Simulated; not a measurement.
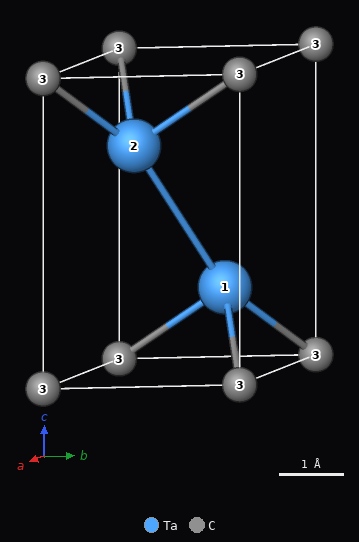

The structure as given in the input (ball-and-stick view of the cell of the calculation, seen slightly off an axis; atoms are numbered from 1 in the order of the input). An atom can appear more than once, as a periodic image. Near neighbours in the periodic cell (some may lie outside the picture): Ta has 3 C at 2.19 Å and 12 Ta at 3.02 to 3.11 Å; C has 6 Ta at 2.19 Å.

Ta2C: single-point calculation

The run: single-point calculation of Ta2C (3 atoms in the cell). Method and program: DFT, LDA, plane waves, PAW, no spin polarisation.

The structure derives from an entry of the Crystallography Open Database. Figures and captions count atoms from 1; the log counts them from 0 in places.

### The program's output
```
Engine: dft, aarch64-unknown-linux-gnu
Pseudopotentials: kind: paw
Pseudopotential: Ta, paw, valence charge 13, recommended cutoff 420 eV (normal), Ta.paw
Pseudopotential: C, paw, valence charge 4, recommended cutoff 420 eV (normal), C.paw
Functional definition: SPW92
  exchange = slater_x
  correlation = pw_c
Crystal: 3 atoms, lattice volume = 41.323 Å³
Basis set: ecut = 420 eV, 809 PW (Γ)
Bands: 19, of which v1, the nominal top of the filled ones, is band 15 counted from 1 (14 counted from 0)
Symmetry: 12 space group operations
Space group: P-3m1 (ITA 164), of the structure as read, at distance tolerance 3.5e-5 Å
k-points: 50 of 384
Non-local potential: Ta, projectors of the file, l = 0: 3, l = 1: 2, l = 2: 2, l = 3: 1
Non-local potential: C, projectors of the file, l = 0: 2, l = 1: 2, l = 2: 1
PAW form: soft (Blöchl's): semilocal exchange-correlation on the pseudo side does not see the compensation charge
PAW frozen core: Ta, regenerated for the run's functional, and the local potential with it (the file was generated under x = pbe(κ = 0.804, μ = 0.2195149727645171), c = pbe(β = 0.06672455060314922))
PAW frozen core: C, regenerated for the run's functional, and the local potential with it (the file was generated under x = pbe(κ = 0.804, μ = 0.2195149727645171), c = pbe(β = 0.06672455060314922))
PAW one-centre angular grid: Ta, 590 points (default); XC on 64 Gauss nodes
PAW one-centre angular grid: C, 110 points (default); XC on 64 Gauss nodes
Initial density: superposition of atomic densities (neutral atoms: chi_scale 0, normalization atom), corrected by the library's trained network
Initial wavefunctions: pseudopotential atomic-orbital guess
Functional: x = slater, c = lda
SCF iter   1: F=—  HF=-19610.121563 eV  |F-HF|=—  |Δ(HF+E_count)|=         —  Δρ=6.55e-3  dr2=1.11e-2  ethr=1.77e-3  ⟨swp⟩=5.8  Hψ=4384  notcnv=0
preconditioner: auto → none  [insulator: Δε(μ)=0.053 eV  Ē_g=7.052 eV  σ=0.050 eV  W_gap=0.52  n_scr=10 (ndim 8)  ℏωp=21.6 eV  f_vac=0.000  D(μ)=0.61/eV (n_scr^D=2)  ε∞_Penn≈10.4]
SCF iter   2: F=—  HF=-19610.118315 eV  |F-HF|=—  |Δ(HF+E_count)|=   3.25e-3  Δρ=2.78e-3  dr2=1.60e-3  ethr=3.69e-5  ⟨swp⟩=2.1  Hψ=1823  notcnv=0
SCF iter   3: F=—  HF=-19610.118107 eV  |F-HF|=—  |Δ(HF+E_count)|=   2.09e-4  Δρ=6.19e-4  dr2=3.28e-4  ethr=5.32e-6  ⟨swp⟩=2.5  Hψ=1488  notcnv=0
SCF iter   4: F=—  HF=-19610.118033 eV  |F-HF|=—  |Δ(HF+E_count)|=   7.35e-5  Δρ=2.38e-4  dr2=2.09e-5  ethr=1.09e-6  ⟨swp⟩=2.0  Hψ=1388  notcnv=0
SCF iter   5: F=—  HF=-19610.118032 eV  |F-HF|=—  |Δ(HF+E_count)|=   1.39e-6  Δρ=6.20e-5  dr2=8.29e-7  ethr=6.96e-8  ⟨swp⟩=2.0  Hψ=1215  notcnv=0
SCF iter   6: F=-19610.118032 eV  HF=-19610.118032 eV  |F-HF|=2.69e-9  |Δ(HF+E_count)|=   9.07e-9  Δρ=8.93e-6  dr2=1.25e-8  ethr=3.33e-10  ⟨swp⟩=4.9  Hψ=3495  notcnv=0
SCF 1 converged in 6 iterations: F = -19610.118032 eV  dr2 = 1.25e-8
  greatest PAW one-centre occupation: 1.000 electrons in one spin orbital (limit 2), on the Ta atom at site 1 (counted from 0), in its partial waves of l = 0
SCF converged after 6 iterations
Free energy (F): -19610.118032 eV
Harris-Foulkes:  -19610.118032 eV  (|F-HF|=2.69e-9)
Internal energy: -19610.117319 eV  (E = F + TS)
E sigma→0 (E₀):  -19610.117675 eV
Entropy (-TS):   -0.000712 eV (-0.237 meV/atom)
Fermi energy:    18.057137 eV
--- Per-component energies (eV) ---
  E_band       = -200.247409
  E_kinetic    = 821.776714
  E_local      = -1196.797704  (includes V_loc(G=0)·N_el)
  E_nonlocal   = 67.197370
  E_hartree    = 410.087299
  E_xc         = -482.630802
  E_vxc        = -469.046829  (∫ρ·V_xc dr)
  E_paw        = -16389.241029  (= ΣΔE_a)
  E_vpaw       = -243.550762  (= ΣTr[D̂ρ^β])
  E_aug_tail   = 0.000270  (compensation charges beyond the density's cutoff)
  E_ewald      = -2841.090076
  E_core_change = 0.580638  (= ΣΔE_core)
  E_smearing   = -0.000712  (= −TS)
  E_closure    = 0.000000  (closes the sum)
  Σ components = -19610.118032   (vs F -19610.118032, Δ=0.00e0)
--- Forces (eV/Å), atoms counted from 1 ---
  atom   1  Ta    -0.00000000     0.00000000    -0.29929504
  atom   2  Ta     0.00000000    -0.00000000     0.29929504
  atom   3  C      0.00000000     0.00000000     0.00000000
  max |Σ_I F_I| component: 2.63e-31 eV/Å
--- Stress (GPa, compression-positive) ---
       -8.653709       0.000000      -0.000000
        0.000000      -8.653709      -0.000000
       -0.000000      -0.000000      -9.026196
  P = ⅓ Tr σ = -8.7779 GPa (-87.779 kbar)
```

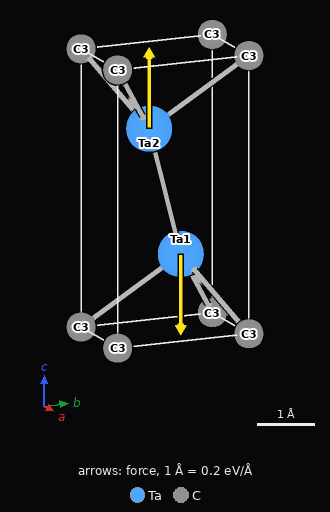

Forces on the atoms as yellow arrows (ball-and-stick view of the cell of the calculation, seen slightly off an axis; atoms are numbered from 1 in the order of the input). The largest act on Ta1, Ta2 (0.30 eV/Å). The geometry is not a stationary point of this energy.

The run was set up as follows.

### Input
```yaml
crystal:
  lattice:
    - [3.108718786122, -5.004541743675e-11, -1.659956133022e-30]
    - [-1.554359393018, 2.692229442029, 3.342320876473e-30]
    - [-2.643615400435e-30, 4.62008460878e-30, 4.937436112288]
  atoms:
    - { symbol: Ta, position: [0.3333333333333, 0.6666666666667, 0.2536204716164] }
    - { symbol: Ta, position: [0.6666666666667, 0.3333333333333, 0.7463795283836] }
    - { symbol: C, position: [-3.948313064291e-35, 1.989097447268e-36, 4.216879177292e-81] }
basis:
  ecutwfc: 420
  ecutrho_ratio: 4
kpoints:
  mp_grid: { grid: [8, 8, 6] }
hamiltonian:
  xc: lda
scf:
  occupations: { method: gaussian, width: 0.05 }
output:
  forces: true
  stress: true
```

Launch command:
```bash
dft run input.yaml --threads 4 --pin off --max-ram 8192MiB --backend cpu --events-out ev --progress --plain --runs-dir out
```

### Summary

| quantity | value |
| --- | --- |
| outcome | converged |
| space group (tolerance 0.01 Å) | P-3m1 (164) |
| electrons treated | 30 |
| free energy | −19610.1180 eV |
| Fermi energy | 18.057 eV |
| pressure | −8.78 GPa |
| largest force (length of the vector) | 0.299 eV/Å |
| hardware | 4 threads of Arm Neoverse V2, 24 GiB of memory available, shared host |
| wall time | 0.72 s (CPU time 2.1 s) |
| peak memory | 0.34 GiB |

Settings chosen away from the usual ones: hamiltonian.xc = "lda". Spin–orbit coupling is left out, which matters for Ta. The cell is under a tension of 8.8 GPa at this level, so it is not at its equilibrium volume.
